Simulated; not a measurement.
# V_Mg (+1) in a 54-atom cell of MgO (Fm-3m)

Wanted: the geometry of V_Mg at charge +1 in MgO (Fm-3m), and the states that it brings. We take a cell of 54 host atoms with 1 Mg taken out.

Calculated with an electronic-structure code; plane-wave PAW DFT, r2SCAN; relaxation and single points of a defect supercell at fixed charge in a uniform background.

## 1. The structure

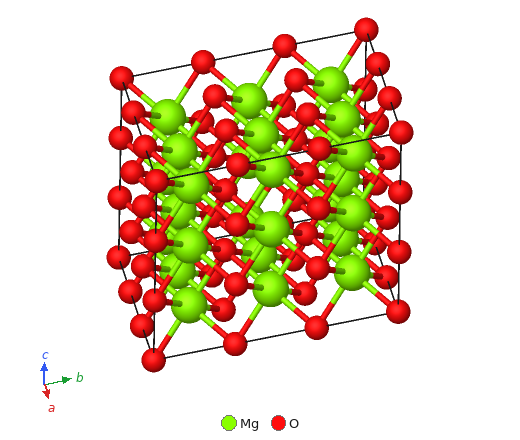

The cell as given, slightly off an axis (magnesium green, oxygen red). Bonds to atoms that aren't drawn are left out. Some periodic images of atoms are drawn too.

The cell holds 53 atoms: 26 Mg and 27 O. Cell: a = 9.193 Å, b = 9.193 Å, c = 9.193 Å, α = 60.0°, β = 60.0°, γ = 60.0°. It derives from MgO (space group Fm-3m). Nearest the centre at fractional (0.667, 0.667, 0.333): O28 at 2.17 Å, O32 at 2.17 Å, O44 at 2.17 Å, O34 at 2.17 Å, O50 at 2.17 Å, O46 at 2.17 Å, Mg35 at 3.06 Å, Mg47 at 3.06 Å. The cell carries charge +1.

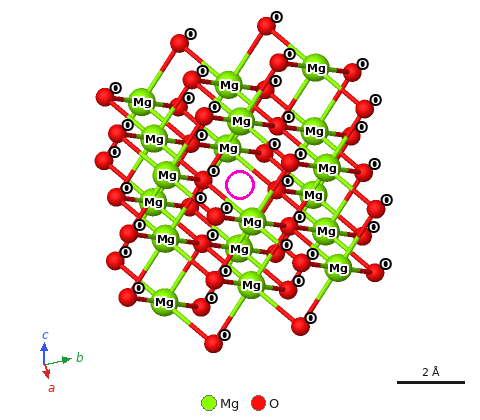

The atoms within 5 Å of the centre. A ring marks the centre wherever it is empty.

Screening for the image-charge correction: ε∞ = 3.24, ε0 = 10.37, from a response run on this crystal (DFPT, PBEsol) at that run's own cell.

The relaxed host is scaled by +3.0 % along all axes; the dielectric constants are those of the unstrained host.

The cell's shortest repeat is 9.2 Å.

Spin is on, and the cell's moment is fixed at 1 μB.

## 2. Geometry, r2SCAN

Each atom starts 0.05 Å or so off its site in a random direction: a symmetric start keeps its symmetry, and would miss off-centre moves and Jahn–Teller distortions. Forces are taken at one point at (¼, ¼, ¼). The cell holds 1 electron fewer than the neutral one, with a uniform background that keeps it neutral on the whole. The electron count is odd, so at least one spin is unpaired; this run locks the moment at 1 μB.

File qp1_M1.relax/input.yaml:

```yaml
crystal:
  lattice:
    - [0.0, 6.5005802, 6.5005802]
    - [6.5005802, 0.0, 6.5005802]
    - [6.5005802, 6.5005802, 0.0]
  atoms:
    - { symbol: Mg, position: [0.0, 0.0, 0.0] }
    - { symbol: O, position: [0.16666667, 0.16666667, 0.16666667] }
    - { symbol: Mg, position: [0.0, 0.0, 0.33333333] }
    - { symbol: O, position: [0.16666667, 0.16666667, 0.5] }
    - { symbol: Mg, position: [0.0, 0.0, 0.66666667] }
    - { symbol: O, position: [0.16666667, 0.16666667, 0.83333333] }
    - { symbol: Mg, position: [0.0, 0.33333333, 0.0] }
    - { symbol: O, position: [0.16666667, 0.5, 0.16666667] }
    - { symbol: Mg, position: [0.0, 0.33333333, 0.33333333] }
    - { symbol: O, position: [0.16666667, 0.5, 0.5] }
    - { symbol: Mg, position: [0.0, 0.33333333, 0.66666667] }
    - { symbol: O, position: [0.16666667, 0.5, 0.83333333] }
    - { symbol: Mg, position: [0.0, 0.66666667, 0.0] }
    - { symbol: O, position: [0.16666667, 0.83333333, 0.16666667] }
    - { symbol: Mg, position: [0.0, 0.66666667, 0.33333333] }
    - { symbol: O, position: [0.16666667, 0.83333333, 0.5] }
    - { symbol: Mg, position: [0.0, 0.66666667, 0.66666667] }
    - { symbol: O, position: [0.16666667, 0.83333333, 0.83333333] }
    - { symbol: Mg, position: [0.33333333, 0.0, 0.0] }
    - { symbol: O, position: [0.5, 0.16666667, 0.16666667] }
    - { symbol: Mg, position: [0.33333333, 0.0, 0.33333333] }
    - { symbol: O, position: [0.5, 0.16666667, 0.5] }
    - { symbol: Mg, position: [0.33333333, 0.0, 0.66666667] }
    - { symbol: O, position: [0.5, 0.16666667, 0.83333333] }
    - { symbol: Mg, position: [0.33333333, 0.33333333, 0.0] }
    - { symbol: O, position: [0.5, 0.5, 0.16666667] }
    - { symbol: Mg, position: [0.33333333, 0.33333333, 0.33333333] }
    - { symbol: O, position: [0.5, 0.5, 0.5] }
    - { symbol: Mg, position: [0.33333333, 0.33333333, 0.66666667] }
    - { symbol: O, position: [0.5, 0.5, 0.83333333] }
    - { symbol: Mg, position: [0.33333333, 0.66666667, 0.0] }
    - { symbol: O, position: [0.5, 0.83333333, 0.16666667] }
    - { symbol: Mg, position: [0.33333333, 0.66666667, 0.33333333] }
    - { symbol: O, position: [0.5, 0.83333333, 0.5] }
    - { symbol: Mg, position: [0.33333333, 0.66666667, 0.66666667] }
    - { symbol: O, position: [0.5, 0.83333333, 0.83333333] }
    - { symbol: Mg, position: [0.66666667, 0.0, 0.0] }
    - { symbol: O, position: [0.83333333, 0.16666667, 0.16666667] }
    - { symbol: Mg, position: [0.66666667, 0.0, 0.33333333] }
    - { symbol: O, position: [0.83333333, 0.16666667, 0.5] }
    - { symbol: Mg, position: [0.66666667, 0.0, 0.66666667] }
    - { symbol: O, position: [0.83333333, 0.16666667, 0.83333333] }
    - { symbol: Mg, position: [0.66666667, 0.33333333, 0.0] }
    - { symbol: O, position: [0.83333333, 0.5, 0.16666667] }
    - { symbol: Mg, position: [0.66666667, 0.33333333, 0.33333333] }
    - { symbol: O, position: [0.83333333, 0.5, 0.5] }
    - { symbol: Mg, position: [0.66666667, 0.33333333, 0.66666667] }
    - { symbol: O, position: [0.83333333, 0.5, 0.83333333] }
    - { symbol: Mg, position: [0.66666667, 0.66666667, 0.0] }
    - { symbol: O, position: [0.83333333, 0.83333333, 0.16666667] }
    - { symbol: O, position: [0.83333333, 0.83333333, 0.5] }
    - { symbol: Mg, position: [0.66666667, 0.66666667, 0.66666667] }
    - { symbol: O, position: [0.83333333, 0.83333333, 0.83333333] }
  host:
    repeats: [3, 3, 3]
    atoms:
      - { symbol: Mg, position: [0.0, 0.0, 0.0] }
      - { symbol: O, position: [0.5, 0.5, 0.5] }
total_charge: 1
basis:
  ecutwfc: 500
  xc_grid: 2
hamiltonian:
  xc: r2scan
  pseudopotentials: { kind: paw, paw: { folder: soft_1 } }
kpoints:
  mp_grid: { grid: [1, 1, 1], shift: [0.25, 0.25, 0.25] }
magnetization:
  spin_polarized: true
  initial_magnetization: 1
  spin_locking: { lock_magnetization: hard }
scf:
  occupations: { method: fixed }
  max_iter: 60
output:
  forces: true
  charged_corrections:
    epsilon: 3.24
    static_epsilon: 10.37
    defect_position: [0.666667, 0.666667, 0.333333]
relax:
  f_tol: 0.02
  max_steps: 80
  random_displacement: { amplitude: 0.05, seed: 2186 }
checkpoint:
  write: "../qp1_M1.relax.run"
  compress: false
  write_wavefunctions: true
  write_every: 100000
```

Launch:

```sh
dft run input.yaml --threads 4 --pin off --max-ram 7536MiB --backend cpu --events-out ev --progress --plain --runs-dir out
```

Numbers of over 12 decimals in the logs are rounded to 6 here.

Log:

```text
[... repeated set-up lines and file paths are left out, and long positions are rounded to six places ...]
Warning: This run holds its total moment fixed (magnetization.spin_locking.lock_magnetization: hard) and mixes its density by anderson or broyden (scf.mixing.algorithm, typed or taken by auto). [...]
Engine: dft, aarch64-unknown-linux-gnu
Pseudopotentials: kind: paw
Pseudopotential: Mg, paw, valence charge 10, recommended cutoff 500 eV (meta_gga), soft_1/Mg.paw
Pseudopotential: O, paw, valence charge 6, recommended cutoff 500 eV (meta_gga), soft_1/O.paw
Functional definition: r2SCAN
  parameter k0 = 0.174
  parameter k1 = 0.065
  parameter a1 = 4.9479
  exchange = r2scan_x(k0 = k0, k1 = k1, a1 = a1)
  correlation = r2scan_c
Crystal: 53 atoms, lattice volume = 549.397 Å³
Basis set: ecut = 500 eV, 13851 PW (Γ), exchange–correlation on 144×144×144 points (8 copies of the dense FFT grid, shifted against one another)
Bands: 264, of which v1, the nominal top of the filled ones, is band 211 counted from 1 (210 counted from 0)
Symmetry: 1 space group operations
k-points: 1
Non-local potential: Mg, projectors of the file, l = 0: 3, l = 1: 2, l = 2: 1
Non-local potential: O, projectors of the file, l = 0: 2, l = 1: 2, l = 2: 1
PAW form: soft (Blöchl's): semilocal exchange-correlation on the pseudo side does not see the compensation charge
PAW frozen core: Mg, regenerated for the run's functional (the file was generated under x = pbe(κ = 0.804, μ = 0.219515), c = pbe(β = 0.066725))
PAW frozen core: O, regenerated for the run's functional (the file was generated under x = pbe(κ = 0.804, μ = 0.219515), c = pbe(β = 0.066725))
PAW one-centre angular grid: Mg, 302 points (default); XC on 224 Gauss nodes
PAW one-centre angular grid: O, 302 points (default); XC on 160 Gauss nodes
Initial density: superposition of atomic densities (chi_scale 0.1, normalization cell, long waves kept (reshape's long-wave potential 0.31 eV rms))
Starting moments: Σ|m| = 1 μB on 53 of 53 sites
Initial wavefunctions: pseudopotential atomic-orbital guess
Functional: x = r2scan, c = r2scan; τ floored in thin density (d = 2e-4 eV/Å³)
SCF iter   1: F=—  HF=-65513.245898 eV  |F-HF|=—  |Δ(HF+E_count)|=         —  Δρ=4.90e-2 (↑4.20e-2 ↓4.90e-2)  dr2=3.01e1  dr2_τ=3.77e-1  dr2_m=3.91e-1  M=1.000 μB ∫|m|=1.072 μB  β_m=1.20  ethr=3.10e-3  ⟨swp⟩=5.0  Hψ=1510  notcnv=0  defer=102
preconditioner: auto → Resta (q_TF=auto, 2.610 Å⁻¹)  ε∞=3.1  [insulator: Δε(μ)=0.043 eV  Ē_g=15.919 eV  n_scr=168 (ndim 8)  ℏωp=23.1 eV  f_vac=0.003  ε∞_Penn≈3.1]
spin=Collinear: Resta preconditioning applied to the charge; magnetization (m = ρ↑ − ρ↓) channel mixes plain (no charge-response kernel on spin).
SCF iter   2: F=—  HF=-65517.287546 eV  |F-HF|=—  |Δ(HF+E_count)|=    4.04e0  Δρ=3.52e-2 (↑3.52e-2 ↓3.41e-2)  dr2=2.18e1  dr2_τ=2.54e-1  dr2_m=1.23e-2  M=1.000 μB ∫|m|=1.246 μB  β_m=1.20  ethr=3.10e-3  ⟨swp⟩=3.0  Hψ=990  notcnv=0  defer=103  κ⁻¹=1.0e0(r=1)
SCF iter   3: F=—  HF=-65518.374595 eV  |F-HF|=—  |Δ(HF+E_count)|=    1.09e0  Δρ=3.14e-2 (↑3.14e-2 ↓2.99e-2)  dr2=1.98e1  dr2_τ=2.14e-1  dr2_m=1.07e-1  M=1.000 μB ∫|m|=1.629 μB  β_m=1.20  ethr=3.10e-3  ⟨swp⟩=2.0  Hψ=568  notcnv=0  defer=103  κ⁻¹=2.4e-1(r=2)
SCF iter   4: F=—  HF=-65519.391156 eV  |F-HF|=—  |Δ(HF+E_count)|=    1.02e0  Δρ=2.63e-2 (↑2.63e-2 ↓2.60e-2)  dr2=1.51e1  dr2_τ=2.18e-1  dr2_m=3.53e-2  M=1.000 μB ∫|m|=1.336 μB  β_m=1.20  ethr=3.10e-3  ⟨swp⟩=2.0  Hψ=435  notcnv=0  defer=103  κ⁻¹=8.7e-2(r=3)
SCF iter   5: F=—  HF=-65520.493402 eV  |F-HF|=—  |Δ(HF+E_count)|=    1.10e0  Δρ=1.49e-2 (↑1.46e-2 ↓1.49e-2)  dr2=3.93e0  dr2_τ=4.58e-2  dr2_m=1.85e-1  M=1.000 μB ∫|m|=2.205 μB  β_m=1.20  ethr=3.10e-3  ⟨swp⟩=2.0  Hψ=503  notcnv=0  defer=103  κ⁻¹=2.4e-2(r=4)
SCF iter   6: F=—  HF=-65520.472409 eV  |F-HF|=—  |Δ(HF+E_count)|=   2.10e-2  Δρ=1.27e-2 (↑1.27e-2 ↓1.25e-2)  dr2=2.36e0  dr2_τ=3.29e-2  dr2_m=2.28e-1  M=1.000 μB ∫|m|=2.659 μB  β_m=1.20  ethr=9.34e-4  ⟨swp⟩=2.0  Hψ=499  notcnv=0  defer=103  κ⁻¹=9.3e-3(r=5)
SCF iter   7: F=—  HF=-65521.024339 eV  |F-HF|=—  |Δ(HF+E_count)|=   5.52e-1  Δρ=1.03e-2 (↑7.16e-3 ↓1.03e-2)  dr2=1.40e0  dr2_τ=2.19e-2  dr2_m=8.90e-2  M=1.000 μB ∫|m|=3.060 μB  β_m=1.20  ethr=5.61e-4  ⟨swp⟩=2.0  Hψ=648  notcnv=0  defer=103  κ⁻¹=8.6e-3(r=6)
SCF iter   8: F=—  HF=-65521.366899 eV  |F-HF|=—  |Δ(HF+E_count)|=   3.43e-1  Δρ=1.40e-2 (↑1.40e-2 ↓1.01e-2)  dr2=2.60e0  dr2_τ=3.92e-2  dr2_m=2.49e-1  M=1.000 μB ∫|m|=3.167 μB  β_m=1.20  ethr=3.33e-4  ⟨swp⟩=2.5  Hψ=767  notcnv=0  defer=103  κ⁻¹=6.0e-3(r=7)
SCF iter   9: F=—  HF=-65521.399538 eV  |F-HF|=—  |Δ(HF+E_count)|=   3.26e-2  Δρ=1.21e-2 (↑1.21e-2 ↓9.16e-3)  dr2=2.26e0  dr2_τ=2.71e-2  dr2_m=1.59e-1  M=1.000 μB ∫|m|=3.193 μB  β_m=1.20  ethr=3.33e-4  ⟨swp⟩=2.0  Hψ=539  notcnv=0  defer=103  κ⁻¹=4.4e-4(r=8)
SCF iter  10: F=—  HF=-65521.440932 eV  |F-HF|=—  |Δ(HF+E_count)|=   4.14e-2  Δρ=8.00e-3 (↑6.09e-3 ↓8.00e-3)  dr2=1.26e0  dr2_τ=1.23e-2  dr2_m=3.74e-2  M=1.000 μB ∫|m|=3.168 μB  β_m=1.20  ethr=3.33e-4  ⟨swp⟩=2.0  Hψ=646  notcnv=0  defer=103  κ⁻¹=2.5e-4(r=8)
[...]
relax step  10: F+E_penalty+E_count = -65522.84100853 eV  Δ(F+E_penalty+E_count) = -2.794e-4 eV  max|allowed force component| = 1.082e-2 eV/Å  Δτ_max = 0.0047 Å  (12 SCF iters, accepted)
[...]
relax step  11: F+E_penalty+E_count = -65522.84122872 eV  Δ(F+E_penalty+E_count) = -2.202e-4 eV  max|allowed force component| = 1.181e-2 eV/Å  Δτ_max = 0.0058 Å  (13 SCF iters, accepted)
NSCF: frozen V_eff on 1 k-points
the band table was solved once a step of the walk had ended and its energy, with any forces and stress, was formed, with the checks that follow a solve (2253 applications of the Hamiltonian). They found nothing against the state; [...]
iter 1 solved again at ethr=2.94e-12 eV; its pass at ethr=3.10e-3 eV (dr2=1.24e-8 eV) is discarded
SCF iter   1: F=—  HF=-65522.841229 eV  |F-HF|=—  |Δ(HF+E_count)|=         —  Δρ=1.12e-6 (↑1.12e-6 ↓9.93e-7)  dr2=1.24e-8  dr2_τ=3.08e-10  dr2_m=4.19e-10  M=1.000 μB ∫|m|=3.053 μB  β_m=1.20  ethr=2.94e-12  ⟨swp⟩=1.0  Hψ=1468  notcnv=0
SCF iter   2: F=-65522.841229 eV  HF=-65522.841229 eV  |F-HF|=6.43e-9  |Δ(HF+E_count)|=   4.61e-9  Δρ=8.15e-7 (↑8.15e-7 ↓7.22e-7)  dr2=6.36e-9  dr2_τ=1.58e-10  dr2_m=1.61e-10  M=1.000 μB ∫|m|=3.053 μB  ethr=2.94e-12  ⟨swp⟩=2.0  Hψ=957  notcnv=0
SCF 12 converged in 2 iterations: F = -65522.841229 eV  dr2 = 6.36e-9
NSCF: frozen V_eff on 1 k-points
the band table was solved once a step of the walk had ended and its energy, with any forces and stress, was formed, with the checks that follow a solve (1559 applications of the Hamiltonian). They found nothing against the state; [...]
SCF converged after 2 iterations
Stability not checked: this state was not tested for a lower state beside it, because the mixer in use, unlike msr1, does not test its closes by its own steps (another_mixer; see scf.mixing.algorithm and scf.lower_state_search)
Magnetization: 1.0000 μB (211.0000 up, 210.0000 down)
Absolute magnetization: 3.0572 μB (∫|ρ↑−ρ↓|, with the PAW one-centre terms)
Spin contamination: 0.9710 ħ² per cell (⟨S²⟩ above its minimum at these occupations)
Per-site moments (μB) at R_I (Å): [(0.000268755, 0.860658), (-0.093520, 0.890527), (0.000107532, 0.891252), [... 50 left out ...]
Free energy (F): -65522.841229 eV
Harris-Foulkes:  -65522.841229 eV  (|F-HF|=6.43e-9)
Internal energy: -65522.841229 eV  (E = F + TS)
E sigma→0 (E₀):  -65522.841229 eV
Fermi energy:    6.334327 (↑ 6.334327, ↓ 6.217805) eV
--- Per-component energies (eV) ---
  E_band       = -8753.898548
  E_kinetic    = 6439.993401
  E_local      = -47038.656488  (includes V_loc(G=0)·N_el)
  E_nonlocal   = 6462.011602
  E_hartree    = 15814.111927
  E_xc         = -2600.319613
  E_vxc        = -3750.866286  (∫ρ·V_xc dr)
  E_paw        = -12365.727010  (= ΣΔE_a)
  E_vpaw       = -2738.584758  (= ΣTr[D̂ρ^β])
  E_aug_tail   = 0.003701  (compensation charges beyond the density's cutoff)
  E_vtau       = 243.976357  (kinetic-family band-sum trace: ∫τ·v_τ [+ j·A + Jᵃ·Aᵃ] dr)
  E_ewald      = -32232.714929
  E_core_change = -1.543820  (= ΣΔE_core)
  E_smearing   = -0.000000  (= −TS)
  E_closure    = -0.000000  (closes the sum)
  E_deformation_potential = 16.340065  (in the stress; not in F)
  Σ components = -65522.841229   (vs F -65522.841229, Δ=0.00e0)
--- Forces (eV/Å), atoms counted from 1 ---
  atom   1  Mg    -0.00178106     0.00030088    -0.00294044
  atom   2  O      0.00446169    -0.00398013    -0.00246935
  [... 10 atoms left out ...]
  atom  13  Mg     0.00170949     0.00024647     0.00518973
  [... 14 atoms left out ...]
  atom  28  O      0.00647209    -0.00176459     0.00432576
  [... 3 atoms left out ...]
  atom  32  O      0.00387378     0.00002833    -0.00441769
  atom  33  Mg    -0.00179732     0.00510494     0.00719547
  atom  34  O      0.00335890     0.00298708     0.00508641
  [... 2 atoms left out ...]
  atom  37  Mg    -0.00267510    -0.00229171    -0.00742841
  [... 6 atoms left out ...]
  atom  44  O      0.00685712     0.00602002     0.00424153
  [... 1 atom left out ...]
  atom  46  O      0.00525854    -0.00145017     0.00109572
  [... 2 atoms left out ...]
  atom  49  Mg    -0.00456474    -0.00746510     0.00169555
  atom  50  O      0.00341817     0.00267734     0.00170926
  [... 3 atoms left out ...]
  max |Σ_I F_I| component: 1.82e-2 eV/Å
--- Charged-cell corrections in eV (Makov–Payne, q = +1.000 e, ε = 10.370) ---
  F (periodic)     = -65522.841229  (uncorrected; the corrections below are reported, never added to it)
  E_corr1          = +0.244843  (monopole, q²α_M/2εL)
  F Makov-Payne    = -65522.596386  (F + E_corr1; no measured alignment; for a localised charge, not one spread in a band: unchecked)
  no potential alignment in this run, which stands beside a crystal: run the host's input off dft write-host-input, and read the two finished runs by dft place-levels (neither reads a slab, a wire or a sheet, whose cell leaves a vacuum)
--- Band table (eV) ---
  k-point 0 ↑: bands = ["-68.9898", "-68.9883", "-68.9864", "-68.9679", [... 256 left out ...] "19.0374", "19.1237", "19.1591", "19.1611"]
  k-point 0 ↓: bands = ["-68.9911", "-68.9897", "-68.9878", "-68.9687", [... 256 left out ...] "19.0568", "19.1351", "19.1925", "19.2184"]
--- Relaxed structure (11 steps of the walk, 10 accepted, 0 SCFs on fresh bases) ---
  F+E_penalty+E_count = -65522.84122872 eV   max|allowed force component| = 1.181e-2 eV/Å
  atoms:
    - { symbol: Mg, position: [0.003308, 0.004538, -0.000335] }
    - { symbol: O, position: [0.168486, 0.163985, 0.166740] }
    [... 10 atoms left out ...]
    - { symbol: Mg, position: [-0.005447, 0.660672, 0.005818] }
    [... 14 atoms left out ...]
    - { symbol: O, position: [0.488738, 0.486709, 0.512249] }
    [... 3 atoms left out ...]
    - { symbol: O, position: [0.490344, 0.844498, 0.156866] }
    - { symbol: Mg, position: [0.335384, 0.664733, 0.335122] }
    - { symbol: O, position: [0.486757, 0.842786, 0.511488] }
    [... 2 atoms left out ...]
    - { symbol: Mg, position: [0.666943, -0.005509, 0.004771] }
    [... 6 atoms left out ...]
    - { symbol: O, position: [0.845051, 0.486695, 0.155320] }
    [... 1 atom left out ...]
    - { symbol: O, position: [0.842770, 0.488203, 0.509623] }
    [... 2 atoms left out ...]
    - { symbol: Mg, position: [0.668143, 0.664418, 0.004014] }
    - { symbol: O, position: [0.844420, 0.842582, 0.154117] }
    [... 3 atoms left out ...]
```

Elapsed: 8 min, on 4 threads of Arm Neoverse V1, shared host; peak memory 2.5 GiB; 31 min of CPU time.

The steps of the relaxation:

```
step  energy less that of the first step (eV)  largest force component (eV/Å)
   1                                   0.0000                          1.3298
   2                                  -0.9637                          0.7793
   3                                  -0.5088                          1.5004
   4                                  -1.2876                          0.2689
   5                                  -1.2912                          0.2529
   6                                  -1.3224                          0.0274
   7                                  -1.3231                          0.0171
   8                                  -1.3235                          0.0107
   9                                  -1.3236                          0.0086
  10                                  -1.3239                          0.0108
  11                                  -1.3241                          0.0118
```

Relaxation step 3 was tried and not accepted.

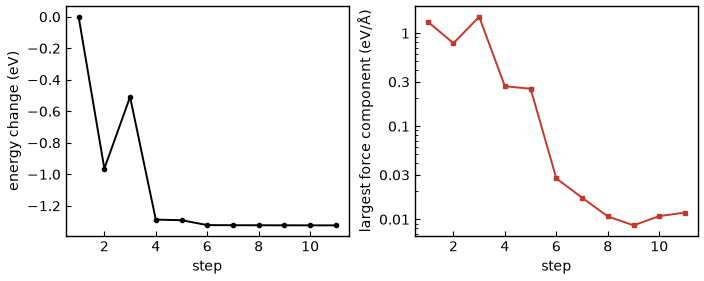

Energy and largest force along the relaxation.

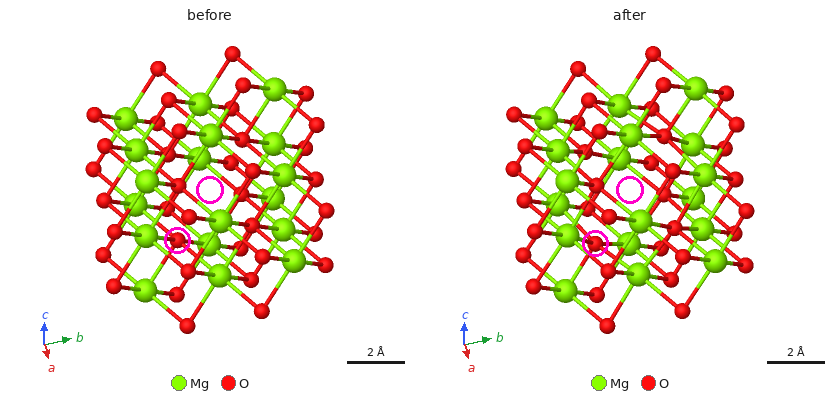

Before and after: the atoms that start within 5 Å of the centre. O44, which moves most, is ringed if it is among them. A ring with no atom in it marks the empty centre.

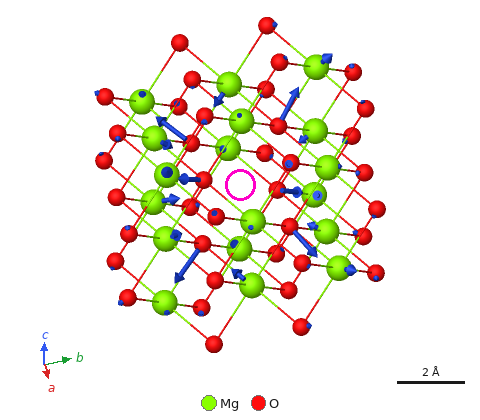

Displacements in the relaxation from the typed sites near the centre, exaggerated, the mean shift taken out; the longest in the cell stands for 0.16 Å. A ring marks the centre wherever it is empty.

The atoms that moved most (Å, from the sites as typed, ahead of the random displacement, the mean shift of all atoms taken out):

```
atom      dx      dy      dz  length
 O44  -0.160   0.003  -0.006   0.160
 O28  -0.006   0.007  -0.156   0.156
 O34   0.137  -0.011  -0.021   0.139
 O50  -0.021  -0.009   0.136   0.138
 O32   0.009  -0.126   0.014   0.127
 O46  -0.014   0.125  -0.011   0.126
Mg45   0.052  -0.003   0.056   0.076
Mg13  -0.001   0.003  -0.070   0.070
```

The largest force component ends at 0.0118 eV/Å, within the tolerance of 0.02 eV/Å. The energy fell by 1.32 eV, counted from the randomly displaced start.

Neighbours of the ideal centre at the end:

```
atom  distance (Å)
 O46         2.291
 O32         2.293
 O50         2.299
 O34         2.303
 O28         2.326
 O44         2.327
Mg45         2.991
 Mg9         3.009
Mg47         3.011
Mg13         3.013
Mg37         3.017
Mg35         3.021
Mg21         3.022
Mg49         3.031
Mg33         3.046
Mg15         3.052
```

(Part 1 of 2 ends here.)

[Logs are printed without paths, hosts, clocks, repeated set-up lines and the standing remarks that a program may print on its own settings, such as how far it seeks lower states.]

[Hosts, paths, dates, database ids (printed as entryN), source tags and the programs' standing remarks are cut or masked in the printed files.]

[A defect's name tells the site on which it was built; relaxed atoms can leave that site.]

[For some hosts the program warned that the k-mesh of the response run may be too coarse for force constants and the static dielectric constant; such warnings are not shown here.]
